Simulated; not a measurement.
# ZnGaP: what a guessed cell relaxes into

Aim: relax a trial structure of ZnGaP and see where it ends.

Program: an electronic-structure code. Level of theory: DFT PBE, scalar-relativistic, plane waves, PAW. These are calculated values, not measurements.

## Step 1: The starting structure

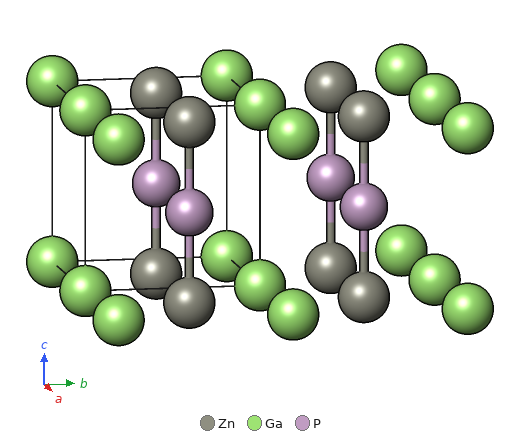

Start, viewed slightly off an axis; zinc grey, gallium green, phosphorus pink. 2×2×1 cells are drawn. Atoms on the faces are drawn again on the opposite ones.

Coordinates:

```cif
data_structure
_symmetry_space_group_name_H-M 'Pmmm'
_symmetry_Int_Tables_number 47
_cell_length_a 3.6037
_cell_length_b 3.6384
_cell_length_c 3.7505
_cell_angle_alpha 90.000
_cell_angle_beta 90.000
_cell_angle_gamma 90.000
_cell_volume 49.17
loop_
_atom_site_label
_atom_site_type_symbol
_atom_site_symmetry_multiplicity
_atom_site_Wyckoff_symbol
_atom_site_fract_x
_atom_site_fract_y
_atom_site_fract_z
_atom_site_occupancy
Zn1 Zn 1 f 0.50000 0.50000 0.00000 1
Ga1 Ga 1 a 0.00000 0.00000 0.00000 1
P1 P 1 h 0.50000 0.50000 0.50000 1
```

The cell is invented: species swapped into a database cell of TmCoC (Pmmm, No. 47), with Ga on the Tm sites, P on the Co sites and Zn on the C sites. The dimensions are guesses.

## Step 2: Probe: one point on a coarse mesh

input.yaml reads:

```yaml
crystal:
  lattice:
    - [3.6037209, 0.0, 0.0]
    - [0.0, 3.63835543, 0.0]
    - [0.0, 0.0, 3.75048394]
  atoms:
    - { symbol: Zn, position: [0.5, 0.5, 0.0] }
    - { symbol: Ga, position: [0.0, 0.0, 0.0] }
    - { symbol: P, position: [0.5, 0.5, 0.5] }
basis:
  ecutwfc: 420
kpoints:
  mp_grid: { grid: [6, 6, 4] }
hamiltonian:
  xc: pbe
scf:
  occupations: { method: gaussian, width: 0.1 }
  lower_state_search: "off"
output:
  forces: true
  stress: true
  eigenvalues: true
```

Run with:

```sh
$ dft run input.yaml --threads 1 --pin off --max-ram 2048MiB --backend cpu --events-out ev --progress --plain --runs-dir out
```

The log of the run, cut to the lines that bear on the results:

```text
Warning: RAYON_NUM_THREADS=1 ignored (pool sized by the plan → 1); use --threads N
[...]
Pseudopotentials: kind: paw
Pseudopotential: Zn, paw, valence charge 12, recommended cutoff 420 eV (normal), Zn.paw
Pseudopotential: Ga, paw, valence charge 13, recommended cutoff 420 eV (normal), Ga.paw
Pseudopotential: P, paw, valence charge 5, recommended cutoff 420 eV (normal), P.paw
Functional definition: PBE
[...]
Crystal: 3 atoms, lattice volume = 49.175 Å³
Basis set: ecut = 420 eV, 961 PW (Γ), exchange–correlation on 50×50×54 points (8 copies of the dense FFT grid, shifted against one another)
Bands: 19, of which v1, the nominal top of the filled ones, is band 15 counted from 1 (14 counted from 0)
Symmetry: 8 space group operations
Space group: Pmmm (ITA 47), of the structure as read, at distance tolerance 3.7e-5 Å
k-points: 48 of 144
[...]
SCF iter   1: F=—  HF=-7853.987515 eV  |F-HF|=—  |Δ(HF+E_count)|=         —  Δρ=5.00e-3  dr2=1.05e-2  ethr=1.77e-3  ⟨swp⟩=6.3  Hψ=4876  notcnv=0
[...]
SCF iter   8: F=-7853.984461 eV  HF=-7853.984461 eV  |F-HF|=7.73e-9  |Δ(HF+E_count)|=   9.71e-8  Δρ=9.96e-6  dr2=3.56e-8  ethr=2.84e-10  ⟨swp⟩=4.0  Hψ=3213  notcnv=0
[...]
SCF converged after 8 iterations
Free energy (F): -7853.984461 eV
[...]
E sigma→0 (E₀):  -7853.981793 eV
Entropy (-TS):   -0.005336 eV (-1.779 meV/atom)
Fermi energy:    10.061002 eV
[...]
--- Forces (eV/Å), atoms counted from 1 ---
  atom   1  Zn     0.00000000     0.00000000     0.00000000
  atom   2  Ga    -0.00000000     0.00000000     0.00000000
  atom   3  P      0.00000000     0.00000000     0.00000000
[...]
--- Stress (GPa, compression-positive) ---
       12.159712      -0.000000      -0.000000
       -0.000000      11.970033       0.000000
       -0.000000       0.000000      91.899514
  P = ⅓ Tr σ = 38.6764 GPa (386.764 kbar)
--- Band table (eV; the first three rows and the last of 48) ---
  k-point 0: bands = ["-4.9793", "-4.9633", "-4.9551", "-4.8860", "-4.8846", "-3.9334", "0.0921", "0.8350", "0.8384", "1.2739", "1.4030", "5.7467", "6.9404", "7.6483", "7.7925", "12.0947", "14.0950", "15.4196", "15.5208"]
[...]
```

Wall time 2.1 s (1 thread of Intel Xeon 6975P-C (Granite Rapids), shared host); peak memory 0.38 GiB.

From the probe: pressure 38.7 GPa, largest force 0.00 eV/Å, gap on this mesh none (metal). A cheap, loose relaxation comes first.

## Step 3: Rough relaxation on the coarse mesh

Changes to input.yaml since step 2:

```diff
@@ -22 +22,6 @@
   eigenvalues: true
+relax:
+  adjacent_minimum: "off"
+  f_tol: 0.04
+  max_steps: 70
+  cell: { stress_tol: 0.4 }
```

Run with:

```sh
$ dft run input.yaml --threads 1 --pin off --max-ram 2048MiB --backend cpu --events-out ev --progress --plain --runs-dir out
```

The log of the run:

```text
Warning: RAYON_NUM_THREADS=1 ignored (pool sized by the plan → 1); use --threads N
Engine: dft, x86_64-unknown-linux-gnu
[... 5 set-up lines as earlier in the session ...]
  parameter kappa = 0.804
  parameter beta = 0.06672455060314922
  exchange = pbe_x(kappa = kappa, mu = beta*pi^2/3)
  correlation = pbe_c(beta = beta)
Crystal: 3 atoms, lattice volume = 49.175 Å³
Basis set: ecut = 420 eV, 961 PW (Γ), exchange–correlation on 50×50×54 points (8 copies of the dense FFT grid, shifted against one another)
Bands: 19, of which v1, the nominal top of the filled ones, is band 15 counted from 1 (14 counted from 0)
[... 2 set-up lines as earlier in the session ...]
k-points: 48 of 144
Non-local potential: Zn, projectors of the file, l = 0: 2, l = 1: 2, l = 2: 3, l = 3: 1
Non-local potential: Ga, projectors of the file, l = 0: 2, l = 1: 2, l = 2: 3, l = 3: 1
Non-local potential: P, projectors of the file, l = 0: 2, l = 1: 2, l = 2: 2
PAW form: soft (Blöchl's): semilocal exchange-correlation on the pseudo side does not see the compensation charge
PAW one-centre angular grid: Zn, 590 points (default); XC on 64 Gauss nodes
PAW one-centre angular grid: Ga, 590 points (default); XC on 64 Gauss nodes
PAW one-centre angular grid: P, 110 points (default); XC on 64 Gauss nodes
Initial density: superposition of atomic densities (neutral atoms: chi_scale 0, normalization atom), corrected by the library's trained network
Initial wavefunctions: pseudopotential atomic-orbital guess
Functional: x = pbe(κ = 0.804, μ = 0.2195149727645171), c = pbe(β = 0.06672455060314922)
SCF iter   1: F=—  HF=-7853.987515 eV  |F-HF|=—  |Δ(HF+E_count)|=         —  Δρ=5.00e-3  dr2=1.05e-2  ethr=1.77e-3  ⟨swp⟩=6.3  Hψ=4876  notcnv=0
preconditioner: auto → Resta (q_TF=auto, 2.513 Å⁻¹)  ε∞=5.6  [insulator: Δε(μ)=0.169 eV  Ē_g=13.530 eV  σ=0.100 eV  W_gap=0.63  n_scr=18 (ndim 8)  ℏωp=29.0 eV  f_vac=0.000  D(μ)=1.09/eV (n_scr^D=6)  ε∞_Penn≈5.6]
SCF iter   2: F=—  HF=-7853.985130 eV  |F-HF|=—  |Δ(HF+E_count)|=   2.38e-3  Δρ=1.62e-3  dr2=1.18e-3  ethr=3.48e-5  ⟨swp⟩=2.1  Hψ=1819  notcnv=0  defer=1
SCF iter   3: F=—  HF=-7853.984615 eV  |F-HF|=—  |Δ(HF+E_count)|=   5.15e-4  Δρ=1.40e-3  dr2=9.02e-4  ethr=3.92e-6  ⟨swp⟩=2.0  Hψ=1601  notcnv=0  defer=1
SCF iter   4: F=—  HF=-7853.984452 eV  |F-HF|=—  |Δ(HF+E_count)|=   1.63e-4  Δρ=3.29e-4  dr2=4.09e-5  ethr=3.01e-6  ⟨swp⟩=2.0  Hψ=1348  notcnv=0  defer=1
SCF iter   5: F=—  HF=-7853.984472 eV  |F-HF|=—  |Δ(HF+E_count)|=   2.01e-5  Δρ=2.02e-4  dr2=1.52e-5  ethr=1.36e-7  ⟨swp⟩=2.0  Hψ=1622  notcnv=0  defer=1
SCF iter   6: F=—  HF=-7853.984462 eV  |F-HF|=—  |Δ(HF+E_count)|=   1.06e-5  Δρ=8.52e-5  dr2=2.86e-6  ethr=5.08e-8  ⟨swp⟩=2.0  Hψ=1611  notcnv=0  defer=1
SCF iter   7: F=—  HF=-7853.984461 eV  |F-HF|=—  |Δ(HF+E_count)|=   7.59e-7  Δρ=1.90e-5  dr2=8.53e-8  ethr=3.33e-10  ⟨swp⟩=5.9  Hψ=5140  notcnv=0
SCF iter   8: F=-7853.984461 eV  HF=-7853.984461 eV  |F-HF|=7.73e-9  |Δ(HF+E_count)|=   9.74e-8  Δρ=9.96e-6  dr2=3.56e-8  ethr=2.84e-10  ⟨swp⟩=4.0  Hψ=3213  notcnv=0
SCF 1 converged in 8 iterations: F = -7853.984461 eV  dr2 = 3.56e-8
relax step   1: F+E_penalty+E_count = -7853.98446104 eV  Δ(F+E_penalty+E_count) = +0.000e0 eV  max|allowed force component| = 1.741e-28 eV/Å  Δτ_max = 0.0000 Å  P = +38.676 GPa  Ω = 49.175 Å³  (8 SCF iters, dr2 threshold 1.00e-7 eV, accepted)
Crystal: 3 atoms, lattice volume = 52.503 Å³
Basis set: ecut = 420 eV, 1009 PW (Γ), exchange–correlation on 50×50×54 points (8 copies of the dense FFT grid, shifted against one another)
Initial density: handed on by an earlier stage of this run
Initial wavefunctions: those handed on with the density
iter 1 solved again at ethr=2.30e-4 eV; its pass at ethr=3.10e-3 eV (dr2=6.91e-2 eV) is discarded
SCF iter   1: F=—  HF=-7855.137520 eV  |F-HF|=—  |Δ(HF+E_count)|=         —  Δρ=1.28e-2  dr2=7.03e-2  ethr=2.30e-4  ⟨swp⟩=1.3  Hψ=6023  notcnv=0
preconditioner: auto → Kerker (q_TF=auto, 2.485 Å⁻¹)  [metal: Δε(μ)=0.048 eV  Ē_g=13.127 eV  σ=0.100 eV  W_gap=0.26  n_scr=18 (ndim 8)  ℏωp=28.1 eV  f_vac=0.000  D(μ)=2.05/eV (n_scr^D=18)]
SCF iter   2: F=—  HF=-7855.120875 eV  |F-HF|=—  |Δ(HF+E_count)|=   1.66e-2  Δρ=3.76e-3  dr2=6.97e-3  ethr=2.30e-4  ⟨swp⟩=2.0  Hψ=1531  notcnv=0
SCF iter   3: F=—  HF=-7855.116949 eV  |F-HF|=—  |Δ(HF+E_count)|=   3.93e-3  Δρ=3.36e-3  dr2=4.22e-3  ethr=2.32e-5  ⟨swp⟩=2.0  Hψ=1630  notcnv=0
SCF iter   4: F=—  HF=-7855.115664 eV  |F-HF|=—  |Δ(HF+E_count)|=   1.28e-3  Δρ=8.50e-4  dr2=3.03e-4  ethr=1.41e-5  ⟨swp⟩=2.0  Hψ=1216  notcnv=0
SCF iter   5: F=—  HF=-7855.115759 eV  |F-HF|=—  |Δ(HF+E_count)|=   9.43e-5  Δρ=3.73e-4  dr2=7.49e-5  ethr=1.01e-6  ⟨swp⟩=2.8  Hψ=1726  notcnv=0
SCF iter   6: F=—  HF=-7855.115860 eV  |F-HF|=—  |Δ(HF+E_count)|=   1.01e-4  Δρ=1.54e-4  dr2=1.11e-5  ethr=2.50e-7  ⟨swp⟩=2.0  Hψ=1591  notcnv=0
SCF iter   7: F=—  HF=-7855.115852 eV  |F-HF|=—  |Δ(HF+E_count)|=   8.32e-6  Δρ=6.81e-5  dr2=2.51e-6  ethr=3.71e-8  ⟨swp⟩=2.0  Hψ=1613  notcnv=0
SCF iter   8: F=-7855.115853 eV  HF=-7855.115853 eV  |F-HF|=5.02e-8  |Δ(HF+E_count)|=   1.10e-6  Δρ=1.68e-5  dr2=2.56e-7  ethr=1.00e-9  ⟨swp⟩=5.0  Hψ=4796  notcnv=0
SCF 2 converged in 8 iterations: F = -7855.115853 eV  dr2 = 2.56e-7
relax step   2: F+E_penalty+E_count = -7855.11585295 eV  Δ(F+E_penalty+E_count) = -1.131e0 eV  max|allowed force component| = 6.732e-29 eV/Å  Δτ_max = 0.0000 Å  P = +23.552 GPa  Ω = 52.503 Å³  energy of the carried Pulay correction = -1.773e-3 eV  (8 SCF iters, dr2 threshold 3.00e-7 eV, accepted)
Crystal: 3 atoms, lattice volume = 56.683 Å³
Basis set: ecut = 420 eV, 1117 PW (Γ), exchange–correlation on 50×50×54 points (8 copies of the dense FFT grid, shifted against one another)
iter 1 solved again at ethr=1.91e-4 eV; its pass at ethr=3.10e-3 eV (dr2=5.72e-2 eV) is discarded
SCF iter   1: F=—  HF=-7855.800735 eV  |F-HF|=—  |Δ(HF+E_count)|=         —  Δρ=1.12e-2  dr2=5.81e-2  ethr=1.91e-4  ⟨swp⟩=1.2  Hψ=6291  notcnv=0
preconditioner: auto → Kerker (q_TF=auto, 2.454 Å⁻¹)  [metal: Δε(μ)=0.027 eV  Ē_g=12.683 eV  σ=0.100 eV  W_gap=0.15  n_scr=18 (ndim 8)  ℏωp=27.0 eV  f_vac=0.000  D(μ)=2.60/eV (n_scr^D=26)]
SCF iter   2: F=—  HF=-7855.787351 eV  |F-HF|=—  |Δ(HF+E_count)|=   1.34e-2  Δρ=3.11e-3  dr2=5.46e-3  ethr=1.91e-4  ⟨swp⟩=2.0  Hψ=1508  notcnv=0
SCF iter   3: F=—  HF=-7855.784133 eV  |F-HF|=—  |Δ(HF+E_count)|=   3.22e-3  Δρ=2.86e-3  dr2=3.57e-3  ethr=1.82e-5  ⟨swp⟩=2.0  Hψ=1629  notcnv=0
SCF iter   4: F=—  HF=-7855.783033 eV  |F-HF|=—  |Δ(HF+E_count)|=   1.10e-3  Δρ=7.47e-4  dr2=3.22e-4  ethr=1.19e-5  ⟨swp⟩=2.0  Hψ=1197  notcnv=0
SCF iter   5: F=—  HF=-7855.783108 eV  |F-HF|=—  |Δ(HF+E_count)|=   7.50e-5  Δρ=3.46e-4  dr2=8.40e-5  ethr=1.07e-6  ⟨swp⟩=2.4  Hψ=1564  notcnv=0
SCF iter   6: F=—  HF=-7855.783234 eV  |F-HF|=—  |Δ(HF+E_count)|=   1.25e-4  Δρ=1.35e-4  dr2=1.27e-5  ethr=2.80e-7  ⟨swp⟩=2.1  Hψ=1576  notcnv=0
SCF iter   7: F=—  HF=-7855.783227 eV  |F-HF|=—  |Δ(HF+E_count)|=   6.71e-6  Δρ=7.59e-5  dr2=3.79e-6  ethr=4.24e-8  ⟨swp⟩=2.0  Hψ=1642  notcnv=0
SCF iter   8: F=—  HF=-7855.783228 eV  |F-HF|=—  |Δ(HF+E_count)|=   1.09e-6  Δρ=1.91e-5  dr2=3.69e-7  ethr=1.26e-8  ⟨swp⟩=2.2  Hψ=1580  notcnv=0
SCF iter   9: F=-7855.783228 eV  HF=-7855.783228 eV  |F-HF|=4.79e-9  |Δ(HF+E_count)|=   6.38e-8  Δρ=4.77e-6  dr2=1.85e-8  ethr=1.00e-9  ⟨swp⟩=6.8  Hψ=4327  notcnv=0
SCF 3 converged in 9 iterations: F = -7855.783228 eV  dr2 = 1.85e-8
relax step   3: F+E_penalty+E_count = -7855.78322803 eV  Δ(F+E_penalty+E_count) = -6.674e-1 eV  max|allowed force component| = 4.207e-30 eV/Å  Δτ_max = 0.0000 Å  P = +12.421 GPa  Ω = 56.683 Å³  energy of the carried Pulay correction = -3.840e-3 eV  (9 SCF iters, dr2 threshold 3.00e-7 eV, accepted)
[... 14 lines left out ...]
relax step   4: F+E_penalty+E_count = -7856.12283254 eV  Δ(F+E_penalty+E_count) = -3.396e-1 eV  max|allowed force component| = 4.207e-30 eV/Å  Δτ_max = 0.0000 Å  P = +3.807 GPa  Ω = 62.437 Å³  energy of the carried Pulay correction = -6.437e-3 eV  (9 SCF iters, dr2 threshold 3.00e-7 eV, accepted)
[... 14 lines left out ...]
relax step   5: F+E_penalty+E_count = -7856.16293308 eV  Δ(F+E_penalty+E_count) = -4.010e-2 eV  max|allowed force component| = 1.630e-29 eV/Å  Δτ_max = 0.0000 Å  P = -0.974 GPa  Ω = 65.836 Å³  energy of the carried Pulay correction = -7.853e-3 eV  (9 SCF iters, dr2 threshold 3.00e-7 eV, accepted)
[... 12 lines left out ...]
relax step   6: F+E_penalty+E_count = -7856.16754589 eV  Δ(F+E_penalty+E_count) = -4.613e-3 eV  max|allowed force component| = 1.841e-29 eV/Å  Δτ_max = 0.0000 Å  P = -0.086 GPa  Ω = 65.081 Å³  energy of the carried Pulay correction = -7.544e-3 eV  (7 SCF iters, dr2 threshold 3.00e-7 eV, accepted)
[... 15 lines left out ...]
relax step   7: F+E_penalty+E_count = -7856.20752907 eV  Δ(F+E_penalty+E_count) = -3.998e-2 eV  max|allowed force component| = 1.788e-29 eV/Å  Δτ_max = 0.0000 Å  P = +0.882 GPa  Ω = 65.081 Å³  stress off target by 1.66e0 GPa  SCF on the basis re-selected at this cell (its energy is not comparable with the rows above)  (10 SCF iters)
[... 13 lines left out ...]
relax step   8: F+E_penalty+E_count = -7856.21071781 eV  Δ(F+E_penalty+E_count) = -3.189e-3 eV  max|allowed force component| = 1.565e-29 eV/Å  Δτ_max = 0.0000 Å  P = +0.180 GPa  Ω = 65.989 Å³  energy of the carried Pulay correction = -2.956e-4 eV  (7 SCF iters, dr2 threshold 3.00e-7 eV, accepted)
iter 1 solved again at ethr=1.73e-7 eV; its pass at ethr=3.10e-3 eV (dr2=5.19e-5 eV) is discarded
SCF iter   1: F=—  HF=-7856.209845 eV  |F-HF|=—  |Δ(HF+E_count)|=         —  Δρ=3.58e-4  dr2=1.88e-6  ethr=1.73e-7  ⟨swp⟩=3.3  Hψ=6983  notcnv=0
preconditioner: auto → Kerker (q_TF=auto, 2.392 Å⁻¹)  [metal: Δε(μ)=0.087 eV  Ē_g=11.857 eV  σ=0.100 eV  W_gap=0.45  n_scr=18 (ndim 8)  ℏωp=25.0 eV  f_vac=0.001  D(μ)=1.58/eV (n_scr^D=6)]
SCF iter   2: F=—  HF=-7856.210705 eV  |F-HF|=—  |Δ(HF+E_count)|=   8.59e-4  Δρ=1.83e-4  dr2=6.97e-7  ethr=6.27e-9  ⟨swp⟩=2.5  Hψ=1598  notcnv=0
SCF iter   3: F=—  HF=-7856.210987 eV  |F-HF|=—  |Δ(HF+E_count)|=   2.83e-4  Δρ=2.77e-5  dr2=1.17e-7  ethr=2.32e-9  ⟨swp⟩=2.0  Hψ=1579  notcnv=0
SCF iter   4: F=—  HF=-7856.210992 eV  |F-HF|=—  |Δ(HF+E_count)|=   5.16e-6  Δρ=5.43e-6  dr2=2.53e-8  ethr=3.90e-10  ⟨swp⟩=2.0  Hψ=1618  notcnv=0
SCF iter   5: F=—  HF=-7856.210992 eV  |F-HF|=—  |Δ(HF+E_count)|=   5.33e-9  Δρ=3.16e-6  dr2=1.20e-8  ethr=8.45e-11  ⟨swp⟩=2.3  Hψ=1470  notcnv=0
SCF iter   6: F=—  HF=-7856.210992 eV  |F-HF|=—  |Δ(HF+E_count)|=   6.00e-9  Δρ=2.07e-6  dr2=4.12e-9  ethr=4.01e-11  ⟨swp⟩=2.3  Hψ=1614  notcnv=0
SCF iter   7: F=-7856.210993 eV  HF=-7856.210992 eV  |F-HF|=5.65e-9  |Δ(HF+E_count)|=   6.99e-9  Δρ=1.15e-6  dr2=7.76e-10  ethr=6.40e-12  ⟨swp⟩=5.9  Hψ=3896  notcnv=0
SCF 9 converged in 7 iterations: F = -7856.210993 eV  dr2 = 7.76e-10
relax step   9: F+E_penalty+E_count = -7856.21099250 eV  Δ(F+E_penalty+E_count) = -2.747e-4 eV  max|allowed force component| = 1.788e-29 eV/Å  Δτ_max = 0.0000 Å  P = +0.176 GPa  Ω = 65.989 Å³  stress off target by 3.92e-1 GPa  SCF on the basis re-selected at this cell (its energy is not comparable with the rows above)  (7 SCF iters)
basis re-selected at this cell: Δ(F+E_penalty+E_count) = -2.747e-4 eV, ΔP = -0.005 GPa vs the last step (what re-selecting the basis moved, of the pressure what is left beyond the Pulay correction that the steps carried, after the strain that the cell walked since its last selection, with what the two solves' SCF thresholds leave and, on support functions, any second-order correction that the steps lacked; it is no measure of the basis error at this ecutwfc). This SCF's stress stands 3.92e-1 GPa from its target on what of the cell is left free (relax.cell.stress_tol is 4.00e-1 GPa) and its largest allowed force component is 1.79e-29 eV/Å (relax.f_tol is 4.00e-2 eV/Å): within both
SCF converged after 7 iterations
Free energy (F): -7856.210993 eV
Harris-Foulkes:  -7856.210992 eV  (|F-HF|=5.65e-9)
Internal energy: -7856.203106 eV  (E = F + TS)
E sigma→0 (E₀):  -7856.207049 eV
Entropy (-TS):   -0.007886 eV (-2.629 meV/atom)
Fermi energy:    6.327424 eV
--- Per-component energies (eV) ---
  E_band       = -81.727634
  E_kinetic    = 311.572352
  E_local      = -4277.152121  (includes V_loc(G=0)·N_el)
  E_nonlocal   = 1063.965122
  E_hartree    = 1893.579649
  E_xc         = -266.734993
  E_vxc        = -168.792231  (∫ρ·V_xc dr)
  E_paw        = -4375.925392  (= ΣΔE_a)
  E_vpaw       = -798.480522  (= ΣTr[D̂ρ^β])
  E_aug_tail   = -0.000466  (compensation charges beyond the density's cutoff)
  E_ewald      = -2205.507256
  E_smearing   = -0.007886  (= −TS)
  E_closure    = 0.000000  (closes the sum)
  Σ components = -7856.210993   (vs F -7856.210993, Δ=0.00e0)
--- Forces (eV/Å), atoms counted from 1 ---
  atom   1  Zn     0.00000000    -0.00000000     0.00000000
  atom   2  Ga     0.00000000     0.00000000     0.00000000
  atom   3  P     -0.00000000     0.00000000     0.00000000
  max |Σ_I F_I| component: 2.21e-29 eV/Å
--- Stress (GPa, compression-positive) ---
        0.056082       0.000000       0.000000
        0.000000       0.079088       0.000000
        0.000000       0.000000       0.391838
  P = ⅓ Tr σ = 0.1757 GPa (1.757 kbar)
--- Band table (eV; the first three rows and the last of 48) ---
  k-point 0: bands = ["-8.6572", "-8.6277", "-8.6216", "-8.6101", "-8.6100", "-5.0905", "-1.8694", "-1.2489", "-1.2475", "-1.2465", "-1.1818", "1.8260", "2.6897", "5.3020", "5.3676", "8.0267", "10.1403", "10.1976", "10.5072"]
  k-point 1: bands = ["-8.6549", "-8.6276", "-8.6214", "-8.6111", "-8.6110", "-4.6543", "-1.8401", "-1.2739", "-1.2726", "-1.2467", "-1.1811", "-0.5835", "4.7902", "5.7798", "5.8430", "9.0295", "9.0621", "9.1307", "9.5300"]
  k-point 2: bands = ["-8.6526", "-8.6275", "-8.6212", "-8.6121", "-8.6120", "-3.8434", "-2.2439", "-1.8048", "-1.2996", "-1.2980", "-1.2446", "-1.1804", "5.8828", "6.7701", "6.8144", "7.6100", "7.7018", "7.8232", "12.8273"]
  k-point 47: bands = ["-8.6581", "-8.6272", "-8.6229", "-8.6225", "-8.5696", "-2.9817", "-1.9262", "-1.5780", "-1.3691", "-1.3673", "-1.1020", "1.8097", "2.7789", "4.2521", "4.2544", "4.8428", "4.8690", "7.3807", "13.5878"]
--- Relaxed structure (7 steps of the walk, 7 accepted, 2 SCFs on fresh bases) ---
  F+E_penalty+E_count = -7856.21099250 eV   max|allowed force component| = 1.788e-29 eV/Å   (the final SCF, on the basis selected at the relaxed cell)
  cell:  # Å, volume = 65.9887 Å³
    - [3.8391894329122227, 1.4639151976105989e-31, -5.053854352778563e-17]
    - [1.4703340264671085e-31, 3.8599751100925026, -4.934586739471173e-32]
    - [-5.259674683795602e-17, -5.086663101774969e-32, 4.452924610500868]
  atoms:
    - { symbol: Zn, position: [0.5, 0.49999999999999994, -7.703719777548943e-34] }
    - { symbol: Ga, position: [-6.40809291123353e-34, 7.960789252594039e-35, -1.1869459682199748e-66] }
    - { symbol: P, position: [0.5, 0.49999999999999994, 0.5] }
```

Run time: 26 s. Hardware: 1 thread of Intel Xeon 6975P-C (Granite Rapids), shared host; peak memory 0.41 GiB.

Step by step:

| step | energy from step 1 (eV/cell) | largest force component (eV/Å) | pressure (GPa) | volume (Å³) |
| --- | --- | --- | --- | --- |
| 1 | 0.0000 | 0.0000 | 38.68 | 49.17 |
| 2 | -1.1314 | 0.0000 | 23.55 | 52.50 |
| 3 | -1.7988 | 0.0000 | 12.42 | 56.68 |
| 4 | -2.1384 | 0.0000 | 3.81 | 62.44 |
| 5 | -2.1785 | 0.0000 | -0.97 | 65.84 |
| 6 | -2.1831 | 0.0000 | -0.09 | 65.08 |
| 7 | -2.2231 | 0.0000 | 0.88 | 65.08 |
| 8 | -2.2263 | 0.0000 | 0.18 | 65.99 |
| 9 | -2.2265 | 0.0000 | 0.18 | 65.99 |

Step 1 is the start. Steps 7, 9 each repeat the geometry before them on a plane-wave basis chosen anew, so the energy can jump there without any move.

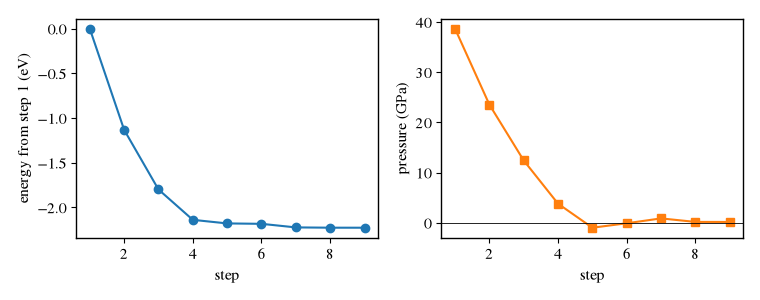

Energy and pressure along the relaxation.

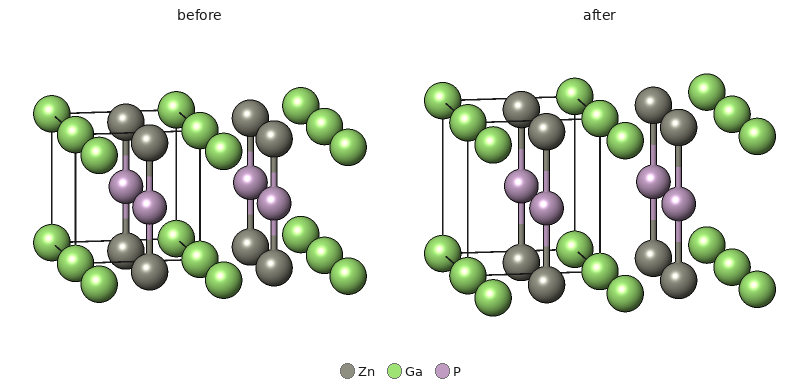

Before and after, at one scale.

|  | before | after | change |
| --- | --- | --- | --- |
| a (Å) | 3.604 | 3.839 | +6.5 % |
| b (Å) | 3.638 | 3.860 | +6.1 % |
| c (Å) | 3.750 | 4.453 | +18.7 % |
| volume (Å³/atom) | 16.39 | 22.00 | +34.2 % |
| shortest distance (Å) | 1.875 | 2.226 | +18.7 % |
| space group (0.01 Å) | Pmmm | Pmmm | same |

The run keeps the 8 symmetry operations of the start, so it could not have lowered the symmetry.

(Continued in part 2 of 2.)
